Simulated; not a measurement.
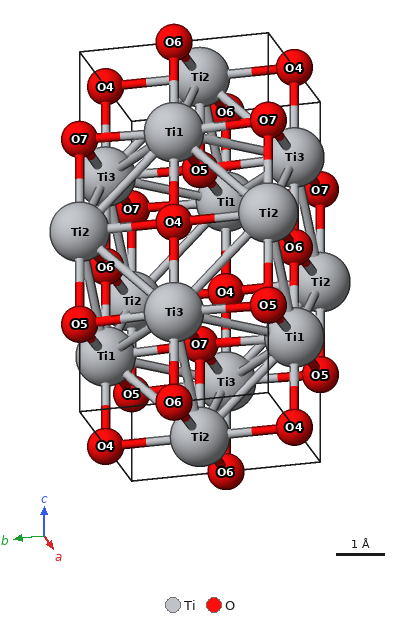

Figure 1. The structure as given in the input (ball-and-stick view of the cell 2 times as large as that of the calculation, set on its symmetry axes, seen at an oblique angle; atoms are numbered from 1 in the order of the input). An atom can appear more than once, as a periodic image.

# Run report: Ti3O4, optical-spectrum calculation

System: Ti3O4 (I4/mmm, 7 atoms in the cell).
Method: DFT PBEsol, scalar-relativistic, plane waves, PAW, no spin polarisation.

The structure derives from a Materials Project entry. It belongs to a series of runs on one base structure; here: independent-particle dielectric function. Figures and captions count atoms from 1; the log counts them from 0 in places.

The program's output
```
Warning: checkpoint.read: basis.xc_grid differs: saved 2, current 1 (points along each axis for each point of the dense box; where the key is left out runs that use forces, runs that use the stress, dielectric runs by a finite field, finite-displacement phonons, runs of phonons.displacement_patterns under a GGA or a meta-GGA, phonons by method: dfpt, dielectric runs by the response, runs on support functions, runs on PAW files under a meta-GGA or a hybrid on one, runs at kind: all_electron or under a hybrid on a GGA, runs under a text's formulas of a gradient, and runs on PAW files that evaluate rPW86 or Becke's exchange or LYP's correlation can take a finer level, which can go by the root key accuracy; a number is taken as typed: the saved number, typed, holds this deck to the state's level, where the deck is accepted there); the SCF iterates at this deck's level from the saved density; a trajectory continued from that state goes on on another energy surface; basis.xc_grid: 2, typed and accepted, keeps it on the saved one
scf.n_extra_bands = 28 over 30 filled bands (N_el = 60.0): the run solves 58 bands
Engine: dft, x86_64-unknown-linux-gnu
Pseudopotentials: kind: paw
Pseudopotential: Ti, paw, valence charge 12, recommended cutoff 420 eV (normal), Ti.paw
Pseudopotential: O, paw, valence charge 6, recommended cutoff 420 eV (normal), O.paw
Functional definition: PBEsol
  exchange = pbesol_x
  correlation = pbesol_c
Crystal: 7 atoms, lattice volume = 68.167 Å³
Basis set: ecut = 420 eV, 1329 PW (Γ)
Bands: 58, of which v1, the nominal top of the filled ones, is band 30 counted from 1 (29 counted from 0)
Symmetry: 16 space group operations
Space group: I4/mmm (ITA 139), of the structure as read, at distance tolerance 4.1e-5 Å
k-points: 163 of 1728
Non-local potential: Ti, projectors of the file, l = 0: 3, l = 1: 2, l = 2: 3, l = 3: 1
Non-local potential: O, projectors of the file, l = 0: 2, l = 1: 2, l = 2: 1
PAW form: soft (Blöchl's): semilocal exchange-correlation on the pseudo side does not see the compensation charge
PAW frozen core: Ti, regenerated for the run's functional, and the local potential with it (the file was generated under x = pbe(κ = 0.804, μ = 0.2195149727645171), c = pbe(β = 0.06672455060314922))
PAW frozen core: O, regenerated for the run's functional, and the local potential with it (the file was generated under x = pbe(κ = 0.804, μ = 0.2195149727645171), c = pbe(β = 0.06672455060314922))
PAW one-centre angular grid: Ti, 590 points (default); XC on 64 Gauss nodes
PAW one-centre angular grid: O, 110 points (default); XC on 64 Gauss nodes
Initial density: read from a saved state, or passed on in memory by an earlier SCF of this step, an earlier step, the calling program or the single point that the run made first
Initial wavefunctions: pseudopotential atomic-orbital guess
Functional: x = pbesol(κ = 0.804, μ = 0.12345679012345678), c = pbesol(β = 0.046)
iter 1 solved again at ethr=6.53e-9 eV; its pass at ethr=3.10e-3 eV (dr2=3.92e-6 eV) is discarded
SCF iter   1: F=—  HF=-9675.326780 eV  |F-HF|=—  |Δ(HF+E_count)|=         —  Δρ=1.59e-6  dr2=4.76e-10  ethr=6.53e-9  ⟨swp⟩=3.5  Hψ=67399  notcnv=0  defer=2
preconditioner: auto → LDOS  [metal: Δε(μ)=0.018 eV  Ē_g=17.161 eV  σ=0.150 eV  W_gap=0.03  n_scr=22 (ndim 8)  ℏωp=27.0 eV  f_vac=0.021  D(μ)=2.43/eV (n_scr^D=14)  β→1.0]
SCF iter   2: F=—  HF=-9675.326780 eV  |F-HF|=—  |Δ(HF+E_count)|=   1.21e-8  Δρ=2.83e-7  dr2=4.36e-11  ethr=1.00e-12  ⟨swp⟩=2.7  Hψ=15046  notcnv=0
SCF iter   3: F=—  HF=-9675.326780 eV  |F-HF|=—  |Δ(HF+E_count)|=  7.28e-12  Δρ=1.44e-7  dr2=1.01e-11  ethr=1.00e-12  ⟨swp⟩=7.2  Hψ=26504  notcnv=0
SCF iter   4: F=-9675.326780 eV  HF=-9675.326780 eV  |F-HF|=1.82e-12  |Δ(HF+E_count)|=  3.64e-12  Δρ=3.04e-8  dr2=4.51e-13  ethr=1.00e-12  ⟨swp⟩=2.0  Hψ=13015  notcnv=0
SCF 1 converged in 4 iterations: F = -9675.326780 eV  dr2 = 4.51e-13
  greatest PAW one-centre occupation: 0.999 electrons in one spin orbital (limit 2), on the Ti atom at site 2 (counted from 0), in its partial waves of l = 0
```

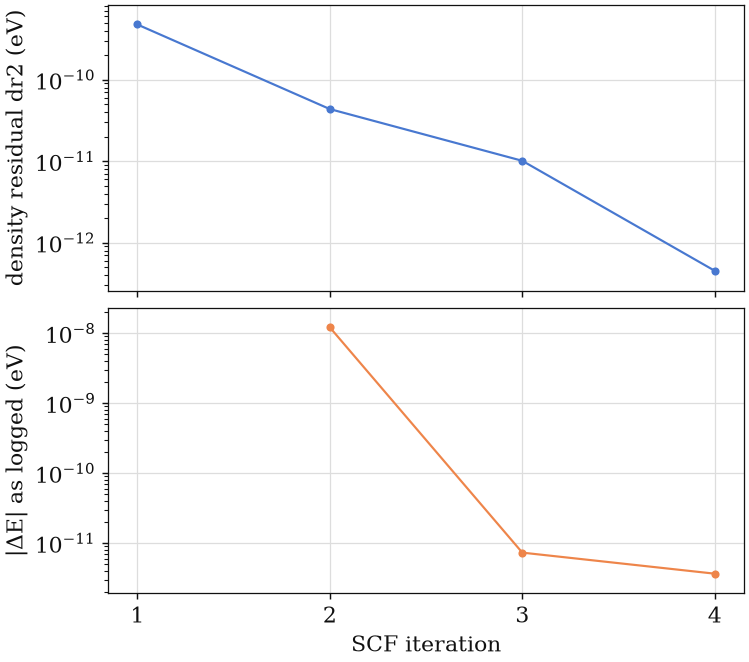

Figure 2. Convergence of the self-consistent field: density residual dr2 and size of the energy change against the SCF iteration. The residual falls at every step.

```
NSCF: frozen V_eff on 641 k-points
Optics k sum: 0 of 641 k-points
Optics k sum: 33 of 641 k-points
Optics k sum: 65 of 641 k-points
Optics k sum: 97 of 641 k-points
Optics k sum: 129 of 641 k-points
Optics k sum: 161 of 641 k-points
Optics k sum: 193 of 641 k-points
Optics k sum: 225 of 641 k-points
Optics k sum: 257 of 641 k-points
Optics k sum: 289 of 641 k-points
Optics k sum: 321 of 641 k-points
Optics k sum: 353 of 641 k-points
Optics k sum: 385 of 641 k-points
Optics k sum: 417 of 641 k-points
Optics k sum: 449 of 641 k-points
Optics k sum: 481 of 641 k-points
Optics k sum: 513 of 641 k-points
Optics k sum: 545 of 641 k-points
Optics k sum: 577 of 641 k-points
Optics k sum: 609 of 641 k-points
Optics k sum: 641 of 641 k-points
Optics k sum: 0 of 641 k-points
Optics k sum: 33 of 641 k-points
Optics k sum: 65 of 641 k-points
Optics k sum: 97 of 641 k-points
Optics k sum: 129 of 641 k-points
Optics k sum: 161 of 641 k-points
Optics k sum: 193 of 641 k-points
Optics k sum: 225 of 641 k-points
Optics k sum: 257 of 641 k-points
Optics k sum: 289 of 641 k-points
Optics k sum: 321 of 641 k-points
Optics k sum: 353 of 641 k-points
Optics k sum: 385 of 641 k-points
Optics k sum: 417 of 641 k-points
Optics k sum: 449 of 641 k-points
Optics k sum: 481 of 641 k-points
Optics k sum: 513 of 641 k-points
Optics k sum: 545 of 641 k-points
Optics k sum: 577 of 641 k-points
Optics k sum: 609 of 641 k-points
Optics k sum: 641 of 641 k-points
SCF converged after 4 iterations
Free energy (F): -9675.326780 eV
Harris-Foulkes:  -9675.326780 eV  (|F-HF|=1.82e-12)
Internal energy: -9675.139509 eV  (E = F + TS)
E sigma→0 (E₀):  -9675.233144 eV
Entropy (-TS):   -0.187271 eV (-26.753 meV/atom)
Fermi energy:    15.048413 eV
--- Per-component energies (eV) ---
  E_band       = -383.232975
  E_kinetic    = 1528.652612
  E_local      = -3457.275152  (includes V_loc(G=0)·N_el)
  E_nonlocal   = 218.067917
  E_hartree    = 1363.261065
  E_xc         = -586.989721
  E_vxc        = -746.095181  (∫ρ·V_xc dr)
  E_paw        = -3676.554318  (= ΣΔE_a)
  E_vpaw       = -653.115424  (= ΣTr[D̂ρ^β])
  E_aug_tail   = 0.010125  (compensation charges beyond the density's cutoff)
  E_ewald      = -5064.871342
  E_core_change = 0.559305  (= ΣΔE_core)
  E_smearing   = -0.187271  (= −TS)
  E_closure    = 0.000000  (closes the sum)
  Σ components = -9675.326780   (vs F -9675.326780, Δ=0.00e0)
--- Band table (eV; the first three rows and the last of 163) ---
  k-point 0: bands = ["-42.8893", "-42.7614", "-42.6397", "-19.4868", "-19.4661", "-19.4661", "-19.2885", "-19.2505", "-19.2505", "-19.0164", "-19.0164", "-18.8777", "-6.5652", "-5.7816", "-5.2545", "-4.4195", "7.9877", "8.0854", "8.0854", "8.1227", "8.5900", "8.5900", "8.6876", "9.5757", "9.5757", "10.8507", "11.1332", "11.1332", "12.1595", "14.4091", "14.4091", "15.4814", "15.5758", "15.5758", "15.7909", "16.2268", "16.8216", "16.8216", "17.0120", "17.3790", "17.3841", "17.9497", "18.6590", "18.8448", "24.9425", "26.1136", "26.3330", "26.3330", "27.8395", "27.8395", "27.8613", "28.8896", "29.7828", "30.3581", "32.4237", "32.9087", "34.3755", "34.3755"]
  k-point 1: bands = ["-42.8846", "-42.7647", "-42.6408", "-19.5249", "-19.4383", "-19.4368", "-19.3460", "-19.2622", "-19.2005", "-19.0478", "-19.0097", "-18.8759", "-6.4892", "-5.7345", "-5.2161", "-4.4057", "7.7941", "7.9628", "8.0859", "8.1231", "8.2234", "8.6024", "9.0069", "9.2175", "9.4042", "10.7626", "10.8717", "11.0317", "12.5064", "14.4605", "14.4784", "15.5613", "15.5919", "15.6935", "16.1272", "16.3626", "16.7968", "16.8164", "17.2391", "17.3085", "17.5181", "18.0590", "18.8689", "18.9442", "25.0804", "25.6282", "26.4449", "26.4658", "27.2846", "27.6369", "28.1863", "29.0168", "29.5567", "30.3109", "32.5903", "33.2744", "34.3208", "34.5294"]
  k-point 2: bands = ["-42.8716", "-42.7737", "-42.6441", "-19.5866", "-19.4205", "-19.4018", "-19.3559", "-19.3067", "-19.1448", "-19.1194", "-18.9928", "-18.8733", "-6.2777", "-5.6049", "-5.1114", "-4.3677", "7.3206", "7.5635", "7.8787", "8.1087", "8.1921", "8.4521", "8.5924", "8.9765", "9.1124", "10.3212", "10.5186", "10.8795", "13.2765", "14.6174", "14.6761", "15.7272", "15.7746", "15.9948", "16.6603", "16.7538", "16.7928", "16.9136", "17.1242", "17.8164", "17.8599", "18.2785", "19.2018", "19.5008", "24.7122", "25.4491", "26.0301", "26.5416", "26.7349", "27.5158", "28.4035", "29.2300", "29.3984", "30.0804", "32.7117", "33.7097", "34.3246", "34.7724"]
  k-point 162: bands = ["-42.8631", "-42.7623", "-42.6658", "-19.5476", "-19.5476", "-19.3859", "-19.2295", "-19.0960", "-19.0960", "-19.0875", "-19.0875", "-19.0526", "-6.1518", "-6.0231", "-4.9247", "-4.9236", "7.4922", "7.7976", "7.7976", "8.0622", "9.5310", "9.5310", "9.7466", "9.8711", "9.8711", "10.1669", "10.6534", "10.6534", "12.4917", "12.4917", "12.5152", "14.9150", "15.9803", "16.4910", "16.6142", "16.6142", "17.1463", "17.2289", "17.2289", "17.2883", "17.3754", "17.5182", "17.7269", "21.9839", "22.7358", "24.7840", "26.0189", "26.0189", "26.9228", "28.9273", "29.9472", "29.9472", "30.9311", "33.1513", "33.1937", "33.7267", "33.7267", "33.7857"]
```

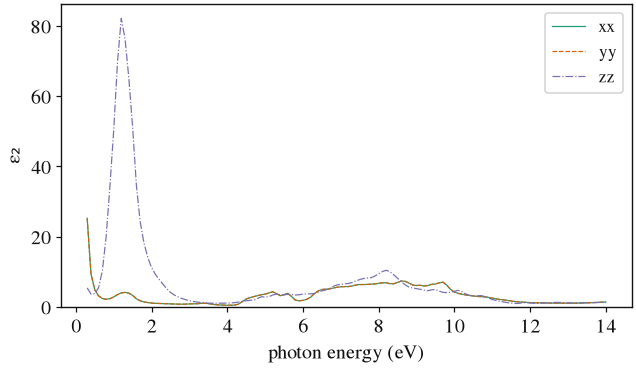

Figure 3. Imaginary part of the dielectric function from interband transitions of independent particles. Its largest value, about 30 on average over the axes, is at 1.2 eV.

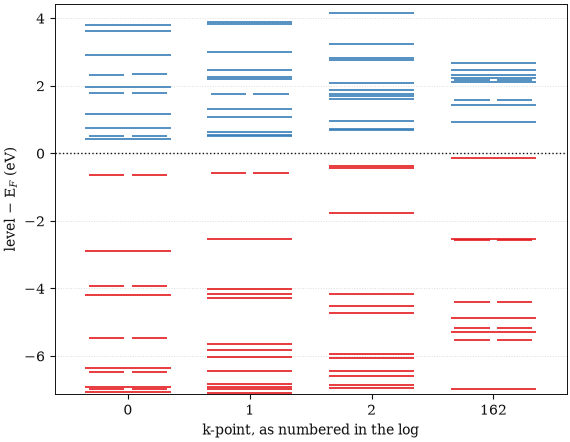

Figure 4. Kohn–Sham levels near the Fermi level (dotted) at the few k-points that the log prints; levels within 0.02 eV of each other stand side by side. The system is metallic on the full mesh.

This output came from the following input.

Input
```yaml
crystal:
  lattice:
    - [-2.050658158, 2.050658158, 4.0525212939]
    - [2.050658158, -2.050658158, 4.0525212939]
    - [2.050658158, 2.050658158, -4.0525212939]
  atoms:
    - { symbol: Ti, position: [0.25, 0.75, 0.5] }
    - { symbol: Ti, position: [0.5, 0.5, 0.0] }
    - { symbol: Ti, position: [0.75, 0.25, 0.5] }
    - { symbol: O, position: [0.0, 0.5, 0.5] }
    - { symbol: O, position: [0.2430420723, 0.2430420723, 0.0] }
    - { symbol: O, position: [0.5, 0.0, 0.5] }
    - { symbol: O, position: [0.7569579277, 0.7569579277, 0.0] }
basis:
  ecutwfc: 420
kpoints:
  mp_grid: { grid: [12, 12, 12] }
hamiltonian:
  xc: pbesol
scf:
  occupations: { method: fermi_dirac, width: 0.15 }
  n_extra_bands: 28
output:
  eigenvalues: true
  optics: { e_range: [0, 14], sigma: 0.1, nscf_kmesh: { grid: [20, 20, 20] } }
checkpoint:
  read: start.run
  write: ck
  compress: false
  write_wavefunctions: false
  write_every: 100000
```

Command:
```bash
dft run input.yaml --threads 2 --pin off --max-ram 6144MiB --backend cpu --events-out ev --progress --plain --runs-dir out
```

Results in brief

- outcome: converged
- space group (tolerance 0.01 Å): I4/mmm (139)
- electrons treated: 60
- free energy: −9675.3268 eV
- Fermi energy: 15.048 eV
- gap on the k-point mesh: none (metallic)
- hardware: 2 threads of AMD EPYC (Zen 3), 189 GiB of memory available, shared host
- wall time: 28 min (CPU time 39 min)
- peak memory: 4.4 GiB

Remarks

Results for this metal are sensitive to the k-point mesh. The program warns: the optical spectrum is taken on partly filled bands.
